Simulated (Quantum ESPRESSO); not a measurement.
# CsI: infrared lines

CsI (space group Pm3̄m, No. 221), a = 4.666 Å. The modes were computed with PBE in Quantum ESPRESSO (a plane-wave cutoff of 952 eV and 4 × 4 × 4 k-points), at the computed lattice constants. Each line is drawn with a width of 4 cm⁻¹, chosen for the plot; the lines are those of transverse modes, and the longitudinal ones of polar modes lie higher.

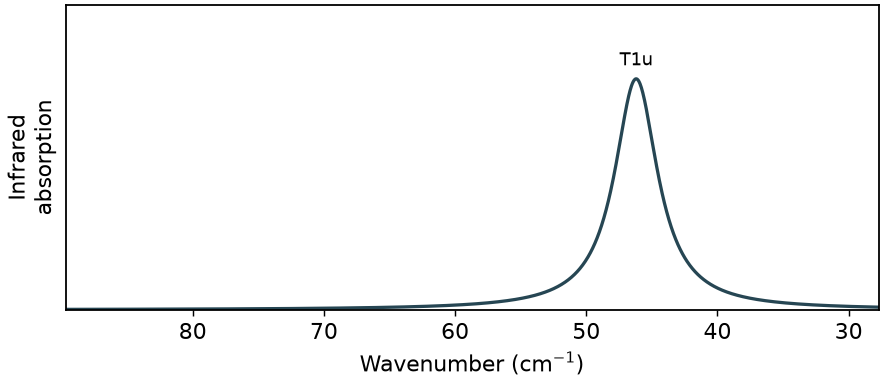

With two atoms in the primitive cell there are 3 optical modes. The two transverse ones lie at 46.2 cm⁻¹; the longitudinal one is lifted by its electric field.

Wall times in the study that this comes from, which may hold more runs than are used here (PBE, CsI, 2 atoms, k-mesh 4×4×4, cutoff 70 Ry), on shared hosts:

| program | run | hardware | wall time |
| --- | --- | --- | --- |
| Quantum ESPRESSO's pw.x | SCF | 4 MPI ranks of Intel Xeon at 2.70GHz | 8.3 s |
| Quantum ESPRESSO's ph.x | phonons by linear response | 4 MPI ranks of Intel Xeon at 2.70GHz | 83 s |
| Quantum ESPRESSO's dynmat.x | zone-centre modes, IR and Raman | 1 thread of Intel Xeon at 2.70GHz | 0.7 s |

Each time is that of one step. Some steps read the files of earlier runs, which need not all be listed here.

[This study's Quantum ESPRESSO runs used version 7.5.]
